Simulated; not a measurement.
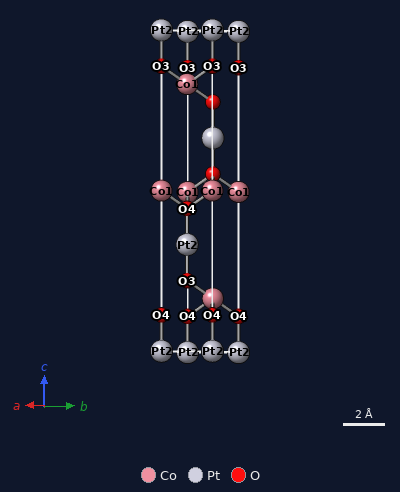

**Figure 1.** The input geometry (ball-and-stick view of the cell 3 times as large as that of the calculation, set on its symmetry axes, seen at an oblique angle; atoms are numbered from 1 in the order of the input).

## CoPtO$_{2}$: single-point calculation

The run: single-point calculation of CoPtO$_{2}$ (R-3m, 4 atoms in the cell). Method and program: DFT, PBE, PAW with the program's default frozen-core files, scalar-relativistic, no spin polarisation.

The structure derives from a Materials Project entry. Its volume is 0.70 times that of the source entry. It belongs to a series of runs on one base structure; here: volume scaled by 0.7, no spin polarisation, PAW files. Figures and captions count atoms from 1; the log counts them from 0 in places.

**Input**
```yaml
crystal:
  lattice:
    - [1.2539601111, 0.7239742077, 5.2736073581]
    - [-1.2539601111, 0.7239742077, 5.2736073581]
    - [0.0, -1.4479484154, 5.2736073581]
  atoms:
    - { symbol: Co, position: [0.5, 0.5, 0.5] }
    - { symbol: Pt, position: [0.0, 0.0, 0.0] }
    - { symbol: O, position: [0.88775597, 0.88775597, 0.88775597] }
    - { symbol: O, position: [0.11224403, 0.11224403, 0.11224403] }
kpoints:
  mp_grid: { grid: [12, 12, 12] }
scf:
  occupations: { method: fermi_dirac, width: 0.05 }
hamiltonian:
  xc: pbe
  pseudopotentials: { kind: paw }
output:
  forces: true
  stress: true
  eigenvalues: true
  write_density: true
  write_potential: true
  elf: true
  volumetric_format: npy
```

Machine: 2 threads of Arm Neoverse V2, 24 GiB of memory available, shared host.

Run as:
```bash
dft run input.yaml --threads 2 --pin off --max-ram 6144MiB --backend cpu --events-out ev --progress --plain --runs-dir out
```

**Output**
```
basis.fft_grid_basis auto: the FFT boxes are laid along the combinations [[1, -1, 0], [0, 1, 0], [0, -1, 1]] of the cell's own vectors, 2.508, 5.469 and 2.508 Å long. The dense box has 18×40×18 points. Along the cell's own vectors, as sized, it would have 40×40×40, 4.94 times as many. Of the 12 symmetry operations that the crystal satisfies within crystal.symmetry.tolerance (time reversal apart; of a slab, those that keep its plane) the dense box along the cell's own vectors carries 12, and the one as laid loses 8 of those. basis.fft_grid_basis: typed keeps the cell's own vectors: state it where this run's energies or levels are differenced outside the engine with another run's, or held beside a run that keeps those vectors. Those combinations have planes normal to reciprocal vector 3, as the cell's own vectors have. Each planar average written beside output.write_density, output.write_potential has a row for each plane of the box: 18. The volumetric files lie along those combinations, not along the cell's own vectors: a cube or XSF file states them, and fields.json those of NumPy files.
Engine: dft, aarch64-unknown-linux-gnu
Pseudopotentials: kind: paw
Pseudopotential: Co, paw, valence charge 17, recommended cutoff 420 eV (normal), Co.paw
Pseudopotential: Pt, paw, valence charge 18, recommended cutoff 420 eV (normal), Pt.paw
Pseudopotential: O, paw, valence charge 6, recommended cutoff 420 eV (normal), O.paw
Functional definition: PBE
  parameter kappa = 0.804
  parameter beta = 0.06672455060314922
  exchange = pbe_x(kappa = kappa, mu = beta*pi^2/3)
  correlation = pbe_c(beta = beta)
Crystal: 4 atoms, lattice volume = 28.725 Å³
Basis set: ecut = 420 eV, 551 PW (Γ), FFT grids on a1−a2, a2, −a2+a3, exchange–correlation on 36×80×36 points (8 copies of the dense FFT grid, shifted against one another)
Bands: 29, of which v1, the nominal top of the filled ones, is band 24 counted from 1 (23 counted from 0)
Symmetry: 12 space group operations
Space group: R-3m (ITA 166), of the structure as read, at distance tolerance 3.1e-5 Å
k-points: 189 of 1728
Non-local potential: Co, projectors of the file, l = 0: 3, l = 1: 2, l = 2: 3, l = 3: 1
Non-local potential: Pt, projectors of the file, l = 0: 3, l = 1: 2, l = 2: 2, l = 3: 1
Non-local potential: O, projectors of the file, l = 0: 2, l = 1: 2, l = 2: 1
PAW form: soft (Blöchl's): semilocal exchange-correlation on the pseudo side does not see the compensation charge
PAW one-centre angular grid: Co, 590 points (default); XC on 64 Gauss nodes
PAW one-centre angular grid: Pt, 590 points (default); XC on 64 Gauss nodes
PAW one-centre angular grid: O, 110 points (default); XC on 64 Gauss nodes
Initial density: superposition of atomic densities (neutral atoms: chi_scale 0, normalization atom), corrected by the library's trained network
Initial wavefunctions: pseudopotential atomic-orbital guess
Functional: x = pbe(κ = 0.804, μ = 0.2195149727645171), c = pbe(β = 0.06672455060314922)
SCF iter   1: F=—  HF=-18775.817522 eV  |F-HF|=—  |Δ(HF+E_count)|=         —  Δρ=2.21e-2  dr2=2.47e-1  ethr=1.77e-3  ⟨swp⟩=5.9  Hψ=22577  notcnv=0
preconditioner: auto → Kerker (q_TF=auto, 2.962 Å⁻¹)  [metal: Δε(μ)=0.005 eV  Ē_g=14.586 eV  σ=0.050 eV  W_gap=0.03  n_scr=10 (ndim 8)  ℏωp=38.6 eV  f_vac=0.000  D(μ)=0.94/eV (n_scr^D=4)]
SCF iter   2: F=—  HF=-18775.796922 eV  |F-HF|=—  |Δ(HF+E_count)|=   2.06e-2  Δρ=1.14e-2  dr2=1.13e-1  ethr=5.25e-4  ⟨swp⟩=2.0  Hψ=7645  notcnv=0  defer=67
SCF iter   3: F=—  HF=-18775.777914 eV  |F-HF|=—  |Δ(HF+E_count)|=   1.90e-2  Δρ=4.38e-3  dr2=2.60e-2  ethr=2.40e-4  ⟨swp⟩=2.0  Hψ=6028  notcnv=0  defer=215
SCF iter   4: F=—  HF=-18775.772809 eV  |F-HF|=—  |Δ(HF+E_count)|=   5.10e-3  Δρ=2.65e-3  dr2=3.68e-3  ethr=5.53e-5  ⟨swp⟩=1.8  Hψ=6208  notcnv=0  defer=194
SCF iter   5: F=—  HF=-18775.771567 eV  |F-HF|=—  |Δ(HF+E_count)|=   1.24e-3  Δρ=8.11e-4  dr2=1.73e-4  ethr=7.82e-6  ⟨swp⟩=2.2  Hψ=8856  notcnv=0  defer=134
SCF iter   6: F=—  HF=-18775.771579 eV  |F-HF|=—  |Δ(HF+E_count)|=   1.21e-5  Δρ=2.62e-4  dr2=2.18e-5  ethr=3.69e-7  ⟨swp⟩=2.0  Hψ=7796  notcnv=0  defer=134
SCF iter   7: F=—  HF=-18775.771482 eV  |F-HF|=—  |Δ(HF+E_count)|=   9.75e-5  Δρ=7.52e-5  dr2=7.42e-7  ethr=4.63e-8  ⟨swp⟩=2.2  Hψ=8611  notcnv=0  defer=134
SCF iter   8: F=—  HF=-18775.771482 eV  |F-HF|=—  |Δ(HF+E_count)|=   6.09e-8  Δρ=2.57e-5  dr2=1.13e-7  ethr=2.13e-10  ⟨swp⟩=13.4  Hψ=42256  notcnv=0
SCF iter   9: F=-18775.771482 eV  HF=-18775.771482 eV  |F-HF|=3.27e-10  |Δ(HF+E_count)|=   2.72e-8  Δρ=4.66e-6  dr2=3.22e-9  ethr=2.13e-10  ⟨swp⟩=8.1  Hψ=33406  notcnv=0
SCF 1 converged in 9 iterations: F = -18775.771482 eV  dr2 = 3.22e-9
  greatest PAW one-centre occupation: 1.002 electrons in one spin orbital (limit 2), on the Co atom at site 0 (counted from 0), in its partial waves of l = 1
```

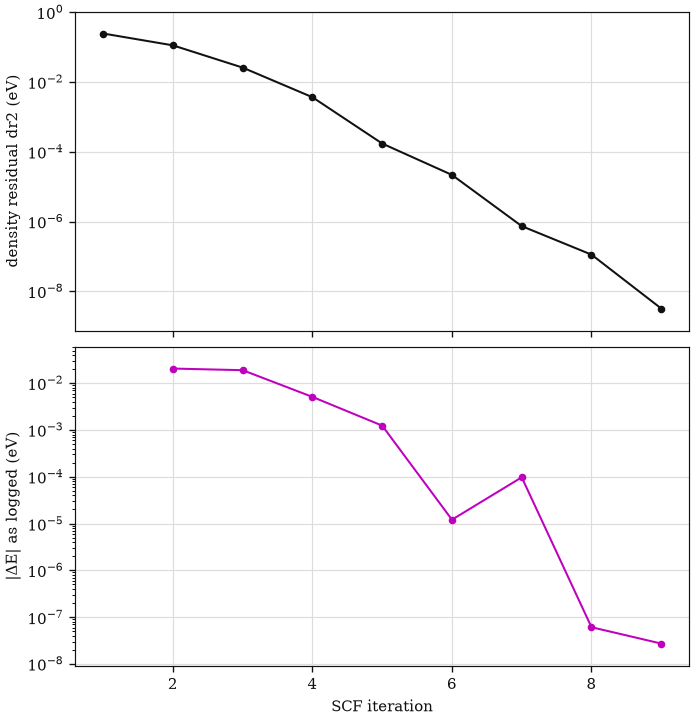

**Figure 2.** Convergence of the self-consistent field: density residual dr2 and size of the energy change against the SCF iteration. The residual falls at every step.

```
SCF converged after 9 iterations
Free energy (F): -18775.771482 eV
Harris-Foulkes:  -18775.771482 eV  (|F-HF|=3.27e-10)
Internal energy: -18775.764250 eV  (E = F + TS)
E sigma→0 (E₀):  -18775.767866 eV
Entropy (-TS):   -0.007232 eV (-1.808 meV/atom)
Fermi energy:    27.270835 eV
--- Per-component energies (eV) ---
  E_band       = -86.680411
  E_kinetic    = 1494.693789
  E_local      = -4672.776538  (includes V_loc(G=0)·N_el)
  E_nonlocal   = 766.680705
  E_hartree    = 1952.146719
  E_xc         = -580.837523
  E_vxc        = -713.756372  (∫ρ·V_xc dr)
  E_paw        = -11297.198056  (= ΣΔE_a)
  E_vpaw       = -865.819725  (= ΣTr[D̂ρ^β])
  E_aug_tail   = 0.005591  (compensation charges beyond the density's cutoff)
  E_ewald      = -6438.478937
  E_smearing   = -0.007232  (= −TS)
  E_closure    = 0.000000  (closes the sum)
  Σ components = -18775.771482   (vs F -18775.771482, Δ=0.00e0)
--- Forces (eV/Å), atoms counted from 1 ---
  atom   1  Co     0.00000000     0.00000000    -0.00000000
  atom   2  Pt     0.00000000     0.00000000     0.00000000
  atom   3  O      0.00000000    -0.00000000     0.86687179
  atom   4  O      0.00000000     0.00000000    -0.86687179
  max |Σ_I F_I| component: 2.22e-16 eV/Å
--- Stress (GPa, compression-positive) ---
      209.371973       0.000000      -0.000000
        0.000000     209.371973      -0.000000
        0.000000      -0.000000     272.830515
  P = ⅓ Tr σ = 230.5248 GPa (2305.248 kbar)
--- Band table (eV; the first three rows and the last of 189) ---
  k-point 0: bands = ["-73.3339", "-69.8948", "-33.2378", "-33.2246", "-33.2246", "-28.2974", "-26.9535", "-26.9535", "0.7376", "4.3741", "12.6739", "15.9544", "16.7017", "16.7017", "20.3416", "21.4380", "21.4380", "21.8045", "21.8045", "23.5168", "23.5168", "24.3276", "24.3276", "24.4270", "29.9081", "29.9081", "31.9842", "32.4006", "39.1880"]
  k-point 1: bands = ["-73.3278", "-69.8917", "-33.2485", "-33.2335", "-33.2299", "-28.2878", "-27.0264", "-26.9706", "0.8831", "4.3667", "12.8254", "16.2704", "16.3712", "16.7715", "20.6179", "20.9824", "21.3183", "21.3977", "21.8124", "23.4651", "23.6600", "24.1471", "24.5183", "24.5235", "29.6763", "29.7906", "32.4372", "32.7169", "39.2837"]
  k-point 2: bands = ["-73.3113", "-69.8833", "-33.3132", "-33.2442", "-33.2216", "-28.2612", "-27.2232", "-27.0172", "1.2979", "4.3421", "13.2439", "15.7154", "16.9611", "17.0364", "19.6626", "20.6137", "20.8684", "21.1019", "22.6056", "22.8270", "23.7084", "24.1394", "24.8163", "25.0542", "29.2159", "29.4909", "32.6337", "34.1990", "39.8677"]
  k-point 188: bands = ["-73.3339", "-69.8949", "-33.2366", "-33.2246", "-33.2246", "-28.3001", "-26.9535", "-26.9535", "1.3415", "3.2295", "15.1561", "15.9578", "16.9158", "16.9158", "17.3313", "20.6550", "20.6550", "21.4590", "21.4590", "23.6166", "23.6166", "25.5723", "25.9545", "25.9545", "29.0152", "29.0152", "31.6253", "33.0000", "36.5358"]
```

**File rho_z.tsv**
```
# z_ang	rho[e/angstrom^3]
# format = dft-planar-average/11
# lattice	1.253960111	0.723974208	5.273607358
# lattice	-1.253960111	0.723974208	5.273607358
# lattice	0.000000000	-1.447948415	5.273607358
# sites	4
# site	27	0.000000000	0.000000000	7.910411037
# site	78	0.000000000	0.000000000	0.000000000
# site	8	0.000000000	0.000000000	14.045029247
# site	8	0.000000000	0.000000000	1.775792828
0.000000	2.039853e0
0.303821	1.986295e0
0.607642	1.837269e0
0.911462	1.624885e0
1.215283	1.401172e0
1.519104	1.248695e0
1.822925	1.267510e0
2.126745	1.502763e0
2.430566	1.836949e0
2.734387	2.000375e0
3.038208	1.836949e0
3.342029	1.502763e0
3.645849	1.267510e0
3.949670	1.248695e0
4.253491	1.401172e0
4.557312	1.624885e0
4.861132	1.837269e0
5.164953	1.986295e0
```

**File v_z.tsv**
```
# z_ang	v_es[eV]	v_tot[eV]
# format = dft-planar-average/11
# xc	pbe
# density_cutoff_ev	1680
# datasets	Co=:simpson_from_first_knot:soft	Pt=:simpson_from_first_knot:soft	O=:simpson_from_first_knot:soft
# lattice	1.253960111	0.723974208	5.273607358
# lattice	-1.253960111	0.723974208	5.273607358
# lattice	0.000000000	-1.447948415	5.273607358
# sites	4
# site	27	0.000000000	0.000000000	7.910411037
# site	78	0.000000000	0.000000000	0.000000000
# site	8	0.000000000	0.000000000	14.045029247
# site	8	0.000000000	0.000000000	1.775792828
0.000000	4.727468e0	-1.196733e1
0.303821	5.147540e0	-1.143557e1
0.607642	6.291316e0	-9.960052e0
0.911462	7.937362e0	-7.797750e0
1.215283	9.644178e0	-5.482020e0
1.519104	1.119393e1	-3.341890e0
1.822925	1.280717e1	-1.242838e0
2.126745	1.435473e1	6.457995e-1
2.430566	1.532214e1	1.816031e0
2.734387	1.554116e1	2.104943e0
3.038208	1.532214e1	1.816031e0
3.342029	1.435473e1	6.457995e-1
3.645849	1.280717e1	-1.242838e0
3.949670	1.119393e1	-3.341890e0
4.253491	9.644178e0	-5.482020e0
4.557312	7.937362e0	-7.797750e0
4.861132	6.291316e0	-9.960052e0
5.164953	5.147540e0	-1.143557e1
```

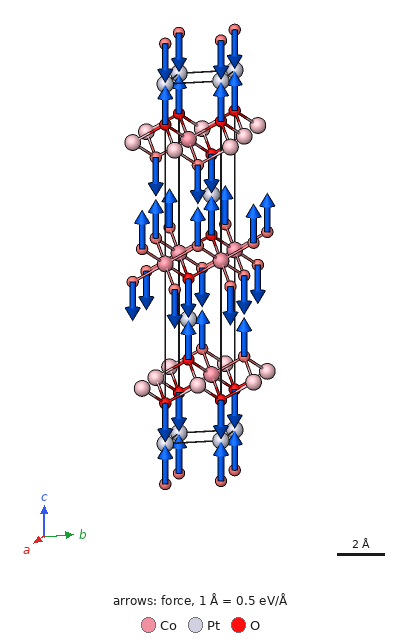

**Figure 3.** Forces on the atoms as blue arrows (ball-and-stick view of the cell 3 times as large as that of the calculation, set on its symmetry axes, seen slightly off an axis; neighbours outside the cell are drawn fainter). The largest act on O3, O4 (0.87 eV/Å). Atoms are counted from 1 in the order of the input and aren't labelled in the picture. The geometry is not a stationary point of this energy.

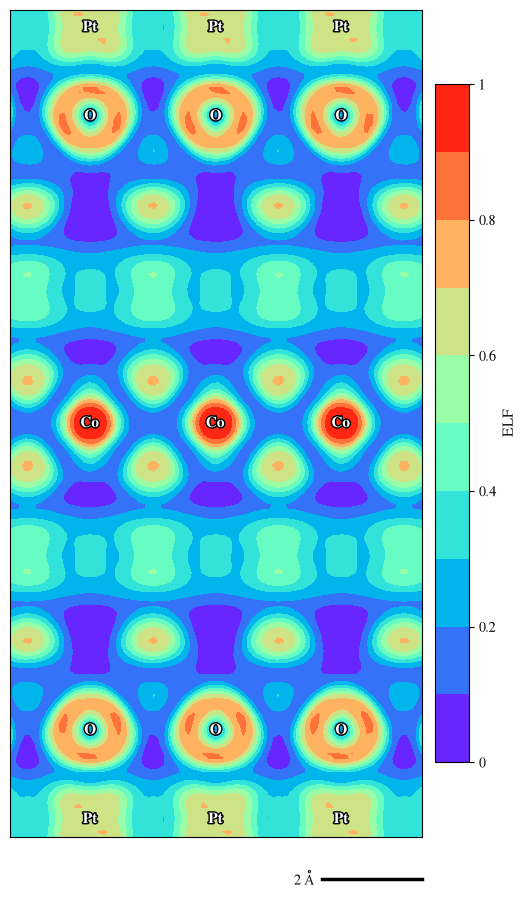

**Figure 4.** Electron localisation function on the (100) plane of the conventional cell. Atoms in the plane: Co, Pt and O. Pt–O (1.78 Å): the ELF is about 0.20 at the midpoint; a polar contact without a shared pair, in a metal. The strong features right at Co and Pt lie inside the PAW spheres (semicore, d or f shells) and say nothing about bonding. In a PAW calculation such maps are meaningful between the atoms, not at the nuclei.

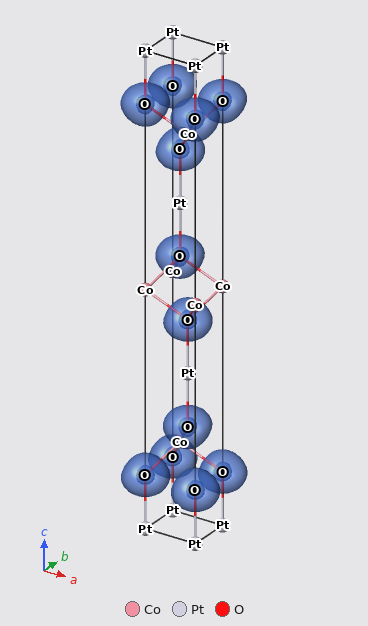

**Figure 5.** Isosurface of the ELF at 0.6 (blue), seen slightly off an axis. Only the valence region is drawn (cores and ρ < 0.01 e/Å³ removed). Sticks mark near contacts. The outline is the cell set on symmetry axes. Values along the shortest contacts: Co–O (1.68 Å): the ELF is about 0.20 at the midpoint (no shared pair; the contact is polar). Pt–O (1.78 Å): the ELF is about 0.20 at the midpoint (no shared pair; the contact is polar).

**Results in brief**

| quantity | value |
| --- | --- |
| outcome | converged |
| space group (tolerance 0.01 Å) | R-3m (166) |
| electrons treated | 47 |
| free energy | −18775.7715 eV |
| Fermi energy | 27.271 eV |
| pressure | 230.52 GPa |
| largest force (length of the vector) | 0.867 eV/Å |
| wall time | 6.5 s (CPU time 13 s) |
| peak memory | 0.42 GiB |

**Remarks**

The run has no spin polarisation, so a magnetic state may lie lower. Spin–orbit coupling is left out, which matters for Pt. The cell is under a pressure of 231 GPa at this level, so it is not at its equilibrium volume.
